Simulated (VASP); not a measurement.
**Lattice of Re2C across functionals and dispersion corrections**

How much does the cell of Re2C depend on the functional? The levels: LDA, PBEsol, r2SCAN, r2SCAN + rVV10, BLYP + D3(BJ), optB86b-vdW, r2SCAN + D4 and SCAN. The start is a computed cell from the Materials Project.

Program: VASP 6.6.1. Level of theory: LDA; plane waves and PAW (Re, C), in the first sound run; inputs show where later runs differ. Results are calculated unless marked as measured.

### 1. The starting structure

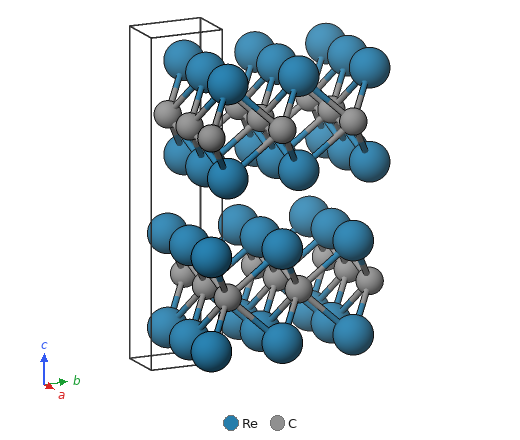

The cell as given, slightly off an axis (rhenium blue, carbon grey). 3×3×1 cells are drawn.

As a file:

```cif
data_structure
_symmetry_space_group_name_H-M 'P 1'
_symmetry_Int_Tables_number 1
_cell_length_a 2.8558
_cell_length_b 2.8558
_cell_length_c 9.8629
_cell_angle_alpha 90.000
_cell_angle_beta 90.000
_cell_angle_gamma 120.000
_cell_volume 69.66
loop_
_atom_site_label
_atom_site_type_symbol
_atom_site_fract_x
_atom_site_fract_y
_atom_site_fract_z
_atom_site_occupancy
Re1 Re 0.33333 0.66667 0.60835 1
Re2 Re 0.66667 0.33333 0.10835 1
Re3 Re 0.66667 0.33333 0.39165 1
Re4 Re 0.33333 0.66667 0.89165 1
C5 C 0.33333 0.66667 0.25000 1
C6 C 0.66667 0.33333 0.75000 1
```

### 2. Relaxation with LDA

The start need not lie at this functional's minimum. ISIF = 3 frees volume, shape and positions, and EDIFFG sets the threshold on forces and stress at which the search stops. LDA, the lowest rung, knows the local density alone.

File INCAR:

```
SYSTEM = Re2C
PREC = Accurate
ENCUT = 560
EDIFF = 1E-06
NELM = 100
ISMEAR = -1
SIGMA = 0.05
LREAL = .FALSE.
ALGO = Normal
GGA = CA
NBANDS = 24
LASPH = .TRUE.
LORBIT = 11
LWAVE = .FALSE.
LCHARG = .FALSE.
KPAR = 4
IBRION = 2
NSW = 60
ISIF = 3
EDIFFG = -0.01
```

File POSCAR:

```
Re2C
1.0
    2.8557741595      0.0000000000      0.0000000000
   -1.4278870797      2.4731729696      0.0000000000
    0.0000000000      0.0000000000      9.8628597200
Re C
4 2
Direct
    0.3333333300      0.6666666700      0.6083498100
    0.6666666700      0.3333333300      0.1083498100
    0.6666666700      0.3333333300      0.3916501900
    0.3333333300      0.6666666700      0.8916501900
    0.3333333300      0.6666666700      0.2500000000
    0.6666666700      0.3333333300      0.7500000000
```

File KPOINTS:

```
Automatic mesh
0
Gamma
9 9 3
0 0 0
```

PAW data sets: Re and C (PBE family, release 64).

Run with:

```sh
mpirun -np 4 vasp_std
```

The program printed:

```text
[banner, memory and clock lines left out]
running    4 mpi-ranks, on    1 nodes
 distrk:  each k-point on    1 cores,    4 groups
 distr:  one band on    1 cores,    1 groups

 POSCAR found type information on POSCAR ReC
 POSCAR found :  2 types and       6 ions
|                                                                             |
|               ----> ADVICE to this user running VASP <----                  |
|                                                                             |
|     You enforced a specific xc type in the INCAR file but a different       |
|     [... a line on the potential file left out ...]
|     I HOPE YOU KNOW WHAT YOU ARE DOING!                                     |
|                                                                             |

 LDA part: xc-table for (Slater(with rela. corr.)+CA(PZ))
 , standard interpolation
 POSCAR, INCAR and KPOINTS ok, starting setup
 FFT: planning ... GRIDC
 FFT: planning ... GRID_SOFT
 FFT: planning ... GRID
 WAVECAR not read
 entering main loop
       N       E                     dE             d eps       ncg     rms          rms(c)
DAV:   1     0.259444215930E+03    0.25944E+03   -0.16639E+04  2160   0.193E+03
DAV:   2    -0.389952119506E+02   -0.29844E+03   -0.27753E+03  2216   0.766E+02
DAV:   3    -0.777775421101E+02   -0.38782E+02   -0.36628E+02  2152   0.386E+02
DAV:   4    -0.825601458148E+02   -0.47826E+01   -0.45113E+01  2040   0.957E+01
DAV:   5    -0.830387191941E+02   -0.47857E+00   -0.46711E+00  2064   0.230E+01    0.911E+01
DAV:   6    -0.766785562241E+02    0.63602E+01   -0.37534E+01  2264   0.912E+01    0.286E+01
DAV:   7    -0.759926327976E+02    0.68592E+00   -0.64420E+00  2008   0.255E+01    0.123E+01
DAV:   8    -0.759200647816E+02    0.72568E-01   -0.76602E-01  1960   0.169E+01    0.708E-01
DAV:   9    -0.758983288389E+02    0.21736E-01   -0.17037E-01  2200   0.489E+00    0.424E-01
DAV:  10    -0.758966569444E+02    0.16719E-02   -0.20392E-02  2008   0.209E+00    0.543E-01
DAV:  11    -0.758959275611E+02    0.72938E-03   -0.43478E-03  2160   0.982E-01    0.883E-02
DAV:  12    -0.758959450117E+02   -0.17451E-04   -0.74758E-04  2024   0.382E-01    0.930E-02
DAV:  13    -0.758958903787E+02    0.54633E-04   -0.12973E-04  2136   0.163E-01    0.575E-02
DAV:  14    -0.758958886314E+02    0.17474E-05   -0.10242E-04  2296   0.826E-02    0.121E-02
DAV:  15    -0.758958866525E+02    0.19789E-05   -0.50345E-06  1432   0.348E-02    0.181E-02
DAV:  16    -0.758958865746E+02    0.77954E-07   -0.11543E-06  1152   0.362E-02
   1 F= -.75895887E+02 E0= -.75886416E+02  d E =-.758959E+02
 curvature:   0.00 expect dE= 0.000E+00 dE for cont linesearch  0.000E+00
 trial: gam= 0.00000 g(F)=  0.107E-03 g(S)=  0.391E+00 ort = 0.000E+00 (trialstep = 0.100E+01)
 search vector abs. value=  0.391E+00
 bond charge predicted
       N       E                     dE             d eps       ncg     rms          rms(c)
DAV:   1    -0.757941695557E+02    0.10172E+00   -0.87421E+01  1232   0.461E+02    0.358E+01
DAV:   2    -0.754944381907E+02    0.29973E+00   -0.11079E+00  1752   0.330E+01    0.122E+01
DAV:   3    -0.753443139111E+02    0.15012E+00   -0.22287E-01  1864   0.136E+01    0.877E-01
DAV:   4    -0.753356669520E+02    0.86470E-02   -0.21881E-02  2024   0.232E+00    0.920E-01
DAV:   5    -0.753346754017E+02    0.99155E-03   -0.54111E-03  2008   0.124E+00    0.447E-01
DAV:   6    -0.753347695372E+02   -0.94136E-04   -0.92337E-04  2256   0.556E-01    0.147E-01
DAV:   7    -0.753347922166E+02   -0.22679E-04   -0.54753E-05  2024   0.128E-01    0.308E-02
DAV:   8    -0.753347980620E+02   -0.58454E-05   -0.19174E-05  1888   0.102E-01    0.739E-03
DAV:   9    -0.753347974644E+02    0.59762E-06   -0.49257E-07  1152   0.241E-02
   2 F= -.75334797E+02 E0= -.75325799E+02  d E =0.561089E+00
[... from here on, the cycles between the ionic steps are left out ...]
   3 F= -.75939810E+02 E0= -.75930416E+02  d E =-.439238E-01
   4 F= -.75939862E+02 E0= -.75930470E+02  d E =-.439753E-01
   5 F= -.75939849E+02 E0= -.75930460E+02  d E =-.439623E-01
   6 F= -.75939290E+02 E0= -.75930273E+02  d E =0.559029E-03
   7 F= -.75940878E+02 E0= -.75931652E+02  d E =-.102862E-02
   8 F= -.75940876E+02 E0= -.75931647E+02  d E =-.102674E-02
   9 F= -.75940787E+02 E0= -.75931554E+02  d E =0.890064E-04
 trial-energy change:    0.000089  1 .order    0.000084   -0.000157    0.000325
 step:   0.2341(harm=  0.2440)  dis= 0.00014  next Energy=   -75.940900 (dE=-0.243E-04)
 bond charge predicted
       N       E                     dE             d eps       ncg     rms          rms(c)
DAV:   1    -0.759409533978E+02   -0.16664E-03   -0.90956E-03  1720   0.392E+00    0.332E-01
DAV:   2    -0.759409190049E+02    0.34393E-04   -0.16987E-04  1928   0.250E-01    0.120E-01
DAV:   3    -0.759409018501E+02    0.17155E-04   -0.32721E-05  1936   0.142E-01    0.650E-03
DAV:   4    -0.759409006630E+02    0.11871E-05   -0.86694E-07  1024   0.221E-02    0.110E-02
DAV:   5    -0.759409005438E+02    0.11917E-06   -0.71729E-07   824   0.214E-02
  10 F= -.75940901E+02 E0= -.75931670E+02  d E =-.249278E-04
 curvature:  -0.12 expect dE=-0.385E-05 dE for cont linesearch -0.511E-07
 trial: gam= 0.18223 g(F)=  0.110E-04 g(S)=  0.205E-04 ort =-0.936E-05 (trialstep = 0.647E+00)
 search vector abs. value=  0.351E-04
 reached required accuracy - stopping structural energy minimisation
```

Run time: 1.8 min. Hardware: 4 MPI ranks of Intel Xeon Platinum 8259CL at 2.50GHz (Skylake/Cascade Lake), shared host; peak memory 0.83 GiB.

Lines that name or quote the potential files are left out of all logs, and their timing lines are given in words.

From OUTCAR (step 2):

```text
ion  position               nearest neighbor table
   1  0.333  0.667  0.608-   6 2.16   6 2.16   6 2.16   3 2.70   3 2.70   3 2.70   4 2.79
   2  0.667  0.333  0.108-   5 2.16   5 2.16   5 2.16   4 2.70   4 2.70   4 2.70   3 2.79
   3  0.667  0.333  0.392-   5 2.16   5 2.16   5 2.16   1 2.70   1 2.70   1 2.70   2 2.79
   4  0.333  0.667  0.892-   6 2.16   6 2.16   6 2.16   2 2.70   2 2.70   2 2.70   1 2.79
   5  0.333  0.667  0.250-   2 2.16   3 2.16   2 2.16   3 2.16   2 2.16   3 2.16
   6  0.667  0.333  0.750-   1 2.16   4 2.16   1 2.16   4 2.16   1 2.16   4 2.16

  LATTYP: Found a hexagonal cell.
 ALAT       =     2.8557741595
 C/A-ratio  =     3.4536553555

 Subroutine GETGRP returns: Found 24 space group operations
 (whereof 12 operations were pure point group operations)

The static configuration has the point symmetry D_3d.
 The point group associated with its full space group is D_6h.

 Found     24 irreducible k-points:

   k-points           NKPTS =     24   k-points in BZ     NKDIM =     24   number of bands    NBANDS=     24

   dimension x,y,z NGX =    24 NGY =   24 NGZ =   80
   dimension x,y,z NGXF=    48 NGYF=   48 NGZF=  160

   ENCUT  =  560.0 eV  41.16 Ry    6.42 a.u.   5.51  5.51 19.03*2*pi/ulx,y,z

   NELECT =      36.0000    total number of electrons

 k-points in reciprocal lattice and weights: Automatic mesh
   0.00000000  0.00000000  0.00000000       0.004
   0.11111111  0.00000000  0.00000000       0.025
   0.22222222  0.00000000  0.00000000       0.025
   0.33333333  0.00000000  0.00000000       0.025
   0.44444444  0.00000000  0.00000000       0.025
   0.11111111  0.11111111  0.00000000       0.025
   0.22222222  0.11111111  0.00000000       0.049
   0.33333333  0.11111111  0.00000000       0.049
   0.44444444  0.11111111  0.00000000       0.025
[...]
0.33333333  0.22222222  0.33333333       0.099
   0.33333333  0.33333333  0.33333333       0.016

 average (electrostatic) potential at core
       1 -38.4003       2 -38.4003       3 -38.4003       4 -38.4003       5 -46.5580
       6 -46.5580

 E-fermi :   8.7910

 k-point     1 :       0.0000    0.0000    0.0000
  band No.  band energies     occupation
    ...
     14       6.7222      2.00000
     15       6.7222      2.00000
     16       6.8184      2.00000
     17       6.8184      2.00000
     18       6.9299      2.00000
     19       9.0578      0.00958
     20       9.1567      0.00133
     21       9.1567      0.00133
     22       9.2996      0.00008
     23       9.2996      0.00008
    ...

 k-point     2 :       0.1111    0.0000    0.0000
  band No.  band energies     occupation
    ...
     15       6.6721      2.00000
     16       6.7442      2.00000
     17       6.7947      2.00000
     18       7.1544      2.00000
     19       7.6324      2.00000
     20       9.1429      0.00175
     21       9.1495      0.00154
     22       9.5449      0.00000
     23      10.3343      0.00000
     24      10.7734      0.00000

 k-point     3 :       0.2222    0.0000    0.0000
  band No.  band energies     occupation
    ...
     15       6.2132      2.00000
     16       6.6909      2.00000
     17       7.3506      2.00000
     18       7.5278      2.00000
     19       8.0482      2.00000
     20       9.2370      0.00027
     21       9.3918      0.00001
     22      10.0960      0.00000
     23      10.6892      0.00000
     24      11.5253      0.00000

  Total       -0.0350072     -0.0350072      0.0099001     -0.0000000     -0.0000000      0.0000000
  in kB       -0.8229672     -0.8229672      0.2327370     -0.0000000     -0.0000000      0.0000000
  external PRESSURE =      -0.4710658 kB  Pullay stress =       0.0000000 kB

  energy-cutoff  :      560.00
  volume of cell :       68.15
      direct lattice vectors                 reciprocal lattice vectors
     2.831821078 -0.000000000  0.000000000     0.353129655  0.203879501  0.000000000
    -1.415910539  2.452428993 -0.000000000     0.000000000  0.407759003  0.000000000
     0.000000000 -0.000000000  9.813475665    -0.000000000 -0.000000000  0.101900696

 POSITION                                       TOTAL-FORCE (eV/Angst)
 -----------------------------------------------------------------------------------
     -0.00000      1.63495      5.96844         0.000000     -0.000000      0.007558
      1.41591      0.81748      1.06170        -0.000000     -0.000000      0.007558
      1.41591      0.81748      3.84503        -0.000000      0.000000     -0.007558
     -0.00000      1.63495      8.75177        -0.000000      0.000000     -0.007558
     -0.00000      1.63495      2.45337         0.000000     -0.000000     -0.000000
      1.41591      0.81748      7.36011        -0.000000      0.000000     -0.000000
 -----------------------------------------------------------------------------------
    total drift:                               -0.000001      0.000001     -0.000000

  FREE ENERGIE OF THE ION-ELECTRON SYSTEM (eV)
  ---------------------------------------------------
  free  energy   TOTEN  =       -75.9409005438 eV

  energy  without entropy=      -75.9224389760  energy(sigma->0) =      -75.93166976

 reached required accuracy - stopping structural energy minimisation

 total charge
# of ion       s       p       d       tot
------------------------------------------
    1        0.596   0.770   5.064   6.430
    2        0.596   0.770   5.064   6.430
    3        0.596   0.770   5.064   6.430
    4        0.596   0.770   5.064   6.430
    5        0.842   1.554   0.000   2.396
    6        0.842   1.554   0.000   2.396
--------------------------------------------------
tot          4.068   6.189  20.255  30.512

[... 3 further parts left out ...]
```

CONTCAR:

```
Re2C
   1.00000000000000
     2.8318210783885003   -0.0000000000004834    0.0000000000000000
    -1.4159105391450879    2.4524289928587266   -0.0000000000000000
     0.0000000000000000   -0.0000000000000000    9.8134756648547405
  Re              C
     4     2
Direct
     0.3333333300000021    0.6666666699999979    0.6081883212852043
     0.6666666699999979    0.3333333300000021    0.1081883212852044
     0.6666666699999979    0.3333333300000021    0.3918116787147956
     0.3333333300000021    0.6666666699999979    0.8918116787147957
     0.3333333300000021    0.6666666699999979    0.2500000000000000
     0.6666666699999979    0.3333333300000021    0.7500000000000000
```

The k-mesh is coarse for a metal. The PAW data sets were made with PBE, though LDA sets exist; this is a small mismatch. The data set Re keeps the semicore shell frozen, which is cheaper and a little less accurate. The run keeps the 24 symmetry operations of its start, so it cannot find a distortion of lower symmetry.

Step by step:

```tsv
step	energy less that of the first step (eV)	largest force (eV/Å)	pressure (GPa)	volume (Å³)
1	0.0000	0.0235	-9.25	69.66
2	0.5611	0.3129	41.37	63.12
3	-0.0439	0.0802	-0.29	68.22
4	-0.0440	0.0818	0.01	68.17
5	-0.0440	0.0831	0.19	68.14
6	-0.0434	0.1351	0.14	68.09
7	-0.0450	0.0154	0.19	68.12
8	-0.0450	0.0105	0.19	68.12
9	-0.0449	0.0056	-0.48	68.22
10	-0.0450	0.0076	-0.05	68.15
```

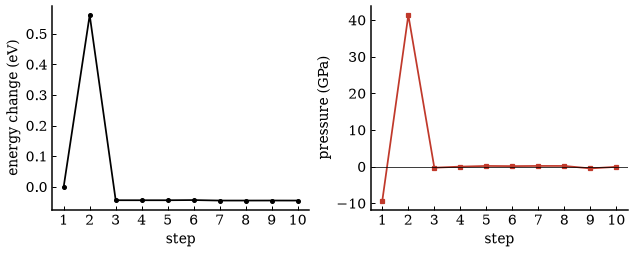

Energy and pressure along the relaxation.

```tsv
conventional cell, symmetrised	before	after	change
a (Å)	2.856	2.832	-0.8 %
b (Å)	2.856	2.832	-0.8 %
c (Å)	9.863	9.813	-0.5 %
volume (Å³/atom)	11.61	11.36	-2.2 %
```

The relaxed structure:

```
Re C
1.0
     2.83182    0.00000    0.00000
    -1.41591    2.45243    0.00000
     0.00000    0.00000    9.81348
Re C
4 2
Direct
  0.33333 0.66667 0.60819
  0.66667 0.33333 0.10819
  0.66667 0.33333 0.39181
  0.33333 0.66667 0.89181
  0.33333 0.66667 0.25000
  0.66667 0.33333 0.75000
```

This step gave:

```yaml
electrons: 36
bands: 24
irreducible_k_points: 24
symmetry_operations: 24
free_energy_toten: -75.9409 eV
energy_at_zero_smearing: -75.9317 eV
fermi_energy: 8.791 eV
pressure: -0.04711 GPa
metallic: yes
scf_cycles_over_all_ionic_steps: 65
```

It ends with a largest force of 0.008 eV/Å and a pressure of -0.05 GPa. The conventional cell has a = 2.832 and c = 9.813 Å.

(Part 1 of 3 ends here.)

[Lines on the potential files, build, host, timing and source positions are cut from VASP's logs without a mark.]

[Logs are printed without paths, hosts, clocks, repeated set-up lines and the standing remarks that a program may print on its own settings, such as how far it seeks lower states.]

[Hosts, paths, dates, database ids (printed as entryN), source tags and the programs' standing remarks are cut or masked in the printed files.]

[A measured line is paired with the nearest computed mode of its activity, which favours agreement.]

[In band tables of VASP the shares of atoms and orbitals are scaled to a sum of 1 inside the atoms' spheres.]
